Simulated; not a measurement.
Single-point calculation, with input and output: TiO

System: TiO (Amm2, 2 atoms in the cell).
Method: DFT PBE, scalar-relativistic, plane waves, PAW, PAW set soft_1, no spin polarisation.

The structure derives from an entry of the Crystallography Open Database. Figures and captions count atoms from 1; the log counts them from 0 in places.

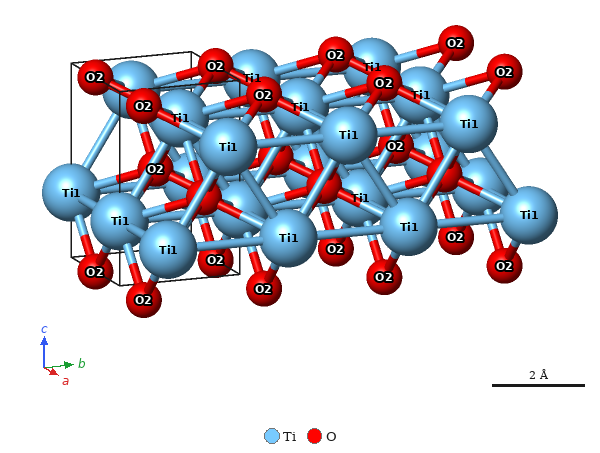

The structure (ball-and-stick view of the cell 2 times as large as that of the calculation, set on its symmetry axes, repeated 2 × 3 × 1, seen slightly off an axis; atoms are numbered from 1 in the order of the input). Near neighbours in the crystal (not all of them lie inside the picture): Ti has 6 O at 2.03 to 2.13 Å and 8 Ti at 2.59 to 2.83 Å; O has 6 Ti at 2.03 to 2.13 Å.

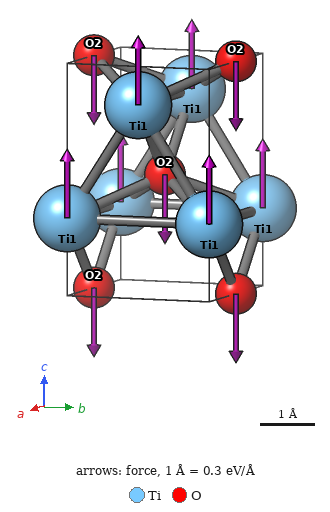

Forces on the atoms as pink arrows (ball-and-stick view of the cell 2 times as large as that of the calculation, set on its symmetry axes, seen slightly off an axis; atoms are numbered from 1 in the order of the input). The largest act on O2 (0.40 eV/Å); Ti1 (0.40 eV/Å). The geometry is not a stationary point of this energy.

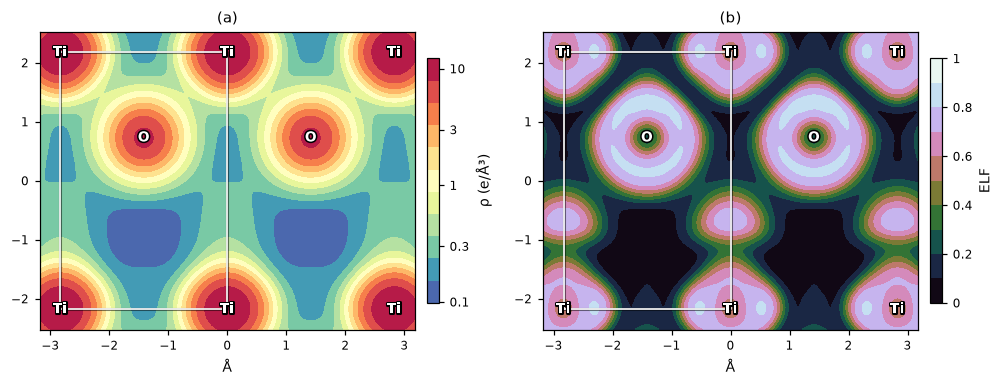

(a) valence electron density; (b) electron localisation function on the (010) plane of the conventional cell. Atoms in the plane: Ti and O. Ti–O (2.03 Å): ρ at the midpoint is about 0.57 e/Å³; the ELF is about 0.15 at the midpoint; a polar contact without a shared pair, in a metal. Ti–Ti (2.83 Å): ρ is about 0.2 e/Å³ halfway; the ELF is about 0.10 at the midpoint (no localised pair between them). Away from the nuclei the density in this plane falls to 0.1 e/Å³ at its lowest. The strong features right at Ti lie inside the PAW spheres (semicore, d or f shells) and say nothing about bonding. In a PAW calculation such maps are meaningful between the atoms, not at the nuclei.

The input that produced these results follows, with the program's output.

## The input
```yaml
crystal:
  lattice:
    - [2.8232914686, 0.0, 0.0]
    - [-1.4116457343, 2.1760874993, 0.0]
    - [0.0, 0.0, 2.8314363807]
  atoms:
    - { symbol: Ti, position: [0.6666666667, 0.3333333333, 0.0] }
    - { symbol: O, position: [0.0, 0.0, 0.5] }
basis:
  ecutwfc: 520.0
kpoints:
  mp_grid: { grid: [18, 18, 16] }
hamiltonian:
  xc: pbe
  pseudopotentials: { kind: paw, paw: { folder: soft_1 } }
scf:
  occupations: { method: gaussian, width: 0.15 }
output:
  forces: true
  stress: true
  eigenvalues: true
  write_density: true
  write_potential: true
  elf: true
  volumetric_format: npy
```

Command:
```bash
dft run input.yaml --threads 1 --pin off --max-ram 2048MiB --backend cpu --events-out ev --progress --plain --runs-dir out
```

## The program's output
```
Engine: dft, aarch64-unknown-linux-gnu
Pseudopotentials: kind: paw
Pseudopotential: Ti, paw, valence charge 12, recommended cutoff 420 eV (normal), [file]
Pseudopotential: O, paw, valence charge 6, recommended cutoff 420 eV (normal), [file]
Functional definition: PBE
  parameter kappa = 0.804
  parameter beta = 0.06672455060314922
  exchange = pbe_x(kappa = kappa, mu = beta*pi^2/3)
  correlation = pbe_c(beta = beta)
Crystal: 2 atoms, lattice volume = 17.396 Å³
Basis set: ecut = 520 eV, 471 PW (Γ), exchange–correlation on 48×40×48 points (8 copies of the dense FFT grid, shifted against one another)
Bands: 13, of which v1, the nominal top of the filled ones, is band 9 counted from 1 (8 counted from 0)
Symmetry: 4 space group operations
Space group: Amm2 (ITA 38), of the structure as read, at distance tolerance 2.6e-5 Å
k-points: 819 of 5184 (time reversal used)
Non-local potential: Ti, projectors of the file, l = 0: 3, l = 1: 2, l = 2: 3, l = 3: 1
Non-local potential: O, projectors of the file, l = 0: 2, l = 1: 2, l = 2: 1
PAW form: soft (Blöchl's): semilocal exchange-correlation on the pseudo side does not see the compensation charge
PAW one-centre angular grid: Ti, 590 points (default); XC on 64 Gauss nodes
PAW one-centre angular grid: O, 110 points (default); XC on 64 Gauss nodes
Initial density: superposition of atomic densities (chi_scale 0.1, normalization cell, long waves kept (reshape's long-wave potential 0.00 eV rms))
Initial wavefunctions: pseudopotential atomic-orbital guess
Functional: x = pbe(κ = 0.804, μ = 0.2195149727645171), c = pbe(β = 0.06672455060314922)
SCF iter   1: F=—  HF=-3069.700511 eV  |F-HF|=—  |Δ(HF+E_count)|=         —  Δρ=1.28e-1  dr2=2.95e0  ethr=3.10e-3  ⟨swp⟩=4.9  Hψ=53401  notcnv=0
preconditioner: auto → none  [metal: Δε(μ)=0.032 eV  Ē_g=20.140 eV  σ=0.150 eV  W_gap=0.12  n_scr=6 (ndim 8)  ℏωp=35.6 eV  f_vac=0.000  D(μ)=0.15/eV (n_scr^D=0)  sad-step TF]
SCF iter   2: F=—  HF=-3069.450500 eV  |F-HF|=—  |Δ(HF+E_count)|=   2.50e-1  Δρ=8.45e-2  dr2=1.47e0  ethr=3.10e-3  ⟨swp⟩=2.0  Hψ=20450  notcnv=0
SCF iter   3: F=—  HF=-3069.141804 eV  |F-HF|=—  |Δ(HF+E_count)|=   3.09e-1  Δρ=1.59e-2  dr2=5.56e-2  ethr=3.10e-3  ⟨swp⟩=2.1  Hψ=17350  notcnv=0
SCF iter   4: F=—  HF=-3069.129861 eV  |F-HF|=—  |Δ(HF+E_count)|=   1.19e-2  Δρ=3.94e-3  dr2=1.49e-3  ethr=3.09e-4  ⟨swp⟩=1.1  Hψ=17309  notcnv=0
SCF iter   5: F=—  HF=-3069.129459 eV  |F-HF|=—  |Δ(HF+E_count)|=   4.02e-4  Δρ=1.03e-3  dr2=1.11e-4  ethr=8.27e-6  ⟨swp⟩=2.0  Hψ=18030  notcnv=0
SCF iter   6: F=—  HF=-3069.129429 eV  |F-HF|=—  |Δ(HF+E_count)|=   3.00e-5  Δρ=1.59e-4  dr2=2.59e-6  ethr=6.17e-7  ⟨swp⟩=2.0  Hψ=17209  notcnv=0
SCF iter   7: F=—  HF=-3069.129425 eV  |F-HF|=—  |Δ(HF+E_count)|=   4.01e-6  Δρ=2.83e-5  dr2=9.48e-8  ethr=5.56e-10  ⟨swp⟩=6.6  Hψ=62785  notcnv=0
SCF iter   8: F=-3069.129425 eV  HF=-3069.129425 eV  |F-HF|=4.96e-11  |Δ(HF+E_count)|=   2.86e-9  Δρ=1.87e-6  dr2=2.32e-10  ethr=5.27e-10  ⟨swp⟩=5.9  Hψ=58732  notcnv=0
SCF 1 converged in 8 iterations: F = -3069.129425 eV  dr2 = 2.32e-10
  greatest PAW one-centre occupation: 0.999 electrons in one spin orbital (limit 2), on the Ti atom at site 0 (counted from 0), in its partial waves of l = 0
SCF converged after 8 iterations
Free energy (F): -3069.129425 eV
Harris-Foulkes:  -3069.129425 eV  (|F-HF|=4.96e-11)
Internal energy: -3069.127609 eV  (E = F + TS)
E sigma→0 (E₀):  -3069.128517 eV
Entropy (-TS):   -0.001816 eV (-0.908 meV/atom)
Fermi energy:    18.782998 eV
--- Per-component energies (eV) ---
  E_band       = -64.448981
  E_kinetic    = 458.882500
  E_local      = -878.679807  (includes V_loc(G=0)·N_el)
  E_nonlocal   = 115.178682
  E_hartree    = 350.152902
  E_xc         = -190.725018
  E_vxc        = -241.028665  (∫ρ·V_xc dr)
  E_paw        = -1206.436265  (= ΣΔE_a)
  E_vpaw       = -219.107477  (= ΣTr[D̂ρ^β])
  E_aug_tail   = 0.000181  (compensation charges beyond the density's cutoff)
  E_ewald      = -1717.500784
  E_smearing   = -0.001816  (= −TS)
  E_closure    = 0.000000  (closes the sum)
  Σ components = -3069.129425   (vs F -3069.129425, Δ=0.00e0)
--- Forces (eV/Å), atoms counted from 1 ---
  atom   1  Ti     0.00000000    -0.39566290     0.00000000
  atom   2  O      0.00000000     0.39566364     0.00000000
  max |Σ_I F_I| component: 7.43e-7 eV/Å
--- Stress (GPa, compression-positive) ---
       18.430995       0.000000       0.000000
        0.000000      69.539915       0.000000
        0.000000       0.000000      19.064711
  P = ⅓ Tr σ = 35.6785 GPa (356.785 kbar)
--- Band table (eV; the first three rows and the last of 819) ---
  k-point 0: bands = ["-38.6050", "-14.8241", "-14.2749", "-14.0795", "-3.4712", "13.0158", "13.0916", "13.7845", "15.8370", "20.1314", "21.3918", "21.4651", "21.7159"]
  k-point 1: bands = ["-38.6021", "-14.8590", "-14.2730", "-14.0773", "-3.4153", "12.8210", "13.0382", "13.8400", "16.0321", "19.9871", "21.2186", "21.4576", "21.8765"]
  k-point 2: bands = ["-38.5937", "-14.9570", "-14.2675", "-14.0712", "-3.2557", "12.2320", "13.1026", "13.9096", "16.5032", "19.6537", "20.8762", "21.5639", "22.0543"]
  k-point 818: bands = ["-38.3114", "-15.2135", "-14.9970", "-14.6395", "-2.0932", "10.3193", "10.9092", "12.7342", "18.2726", "21.4649", "21.5599", "22.4223", "23.1090"]
```

## Summary

```tsv
quantity	value
outcome	converged
space group (tolerance 0.01 Å)	Amm2 (38)
electrons treated	18
free energy	−3069.1294 eV
Fermi energy	18.783 eV
gap on the k-point mesh	none (metallic)
pressure	35.68 GPa
largest force (length of the vector)	0.396 eV/Å
hardware	1 thread of Arm Neoverse V1, 24 GiB of memory available, shared host
wall time	41 s
peak memory	0.56 GiB
```
